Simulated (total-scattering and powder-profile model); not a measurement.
# Ripples and resolution in the pair distribution function of SrSi₂

SrSi₂ in the tetragonal space group I4₁/amd; a = 4.429 Å and c = 13.842 Å. G(r) was computed from the structure for X-rays, with the data cut at Q = 8, 16 and 27 Å⁻¹.

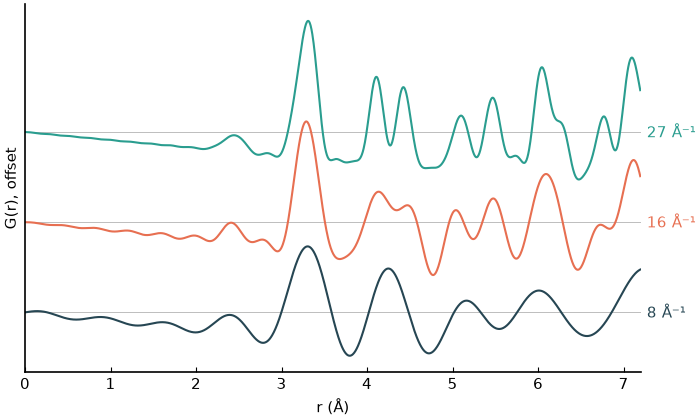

Two distances can be told apart only if they differ by about π/Q_max, which is 0.39 Å at 8 Å⁻¹ and 0.12 Å at 27 Å⁻¹. Thermal motion sets another limit: the pairs at the first distance alone give a peak about 0.17 Å wide, however far the data go. The cut also leaves ripples around every peak, with a period of about 2π/Q_max, 0.79 Å in the lowest curve. They are no distances, though they look like small peaks.
